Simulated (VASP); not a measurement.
# The band structure of NbRu

A slab with the composition NbRu, 12.0 Å thick, a = 3.000 Å in the plane. These bands were calculated in VASP with the r²SCAN functional (a plane-wave cutoff of 300 eV and 9 × 9 × 1 k-points). Dots are the computed points. Zero is the Fermi level.

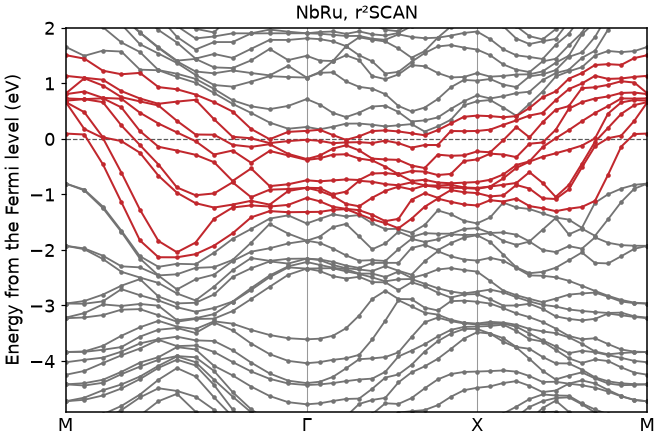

There is no gap: nine bands pass through the Fermi level on the path. The lowest of them runs from −2.13 eV between M and Γ (about 46 % of the way from M) to 0.10 eV at M. Another, higher up, runs from −2.04 eV between M and Γ (about 46 % of the way from M) to 0.66 eV at M. The run leaves out spin–orbit coupling, which splits some of these bands by up to a few tenths of an eV.

The run (VASP, SCF, bands and DOS, r2SCAN, NbRu, 8 atoms, k-mesh 9×9×1, cutoff 300 eV) took 7.1 min on 2 MPI ranks of AMD EPYC 9R14 (Zen 4), shared host.
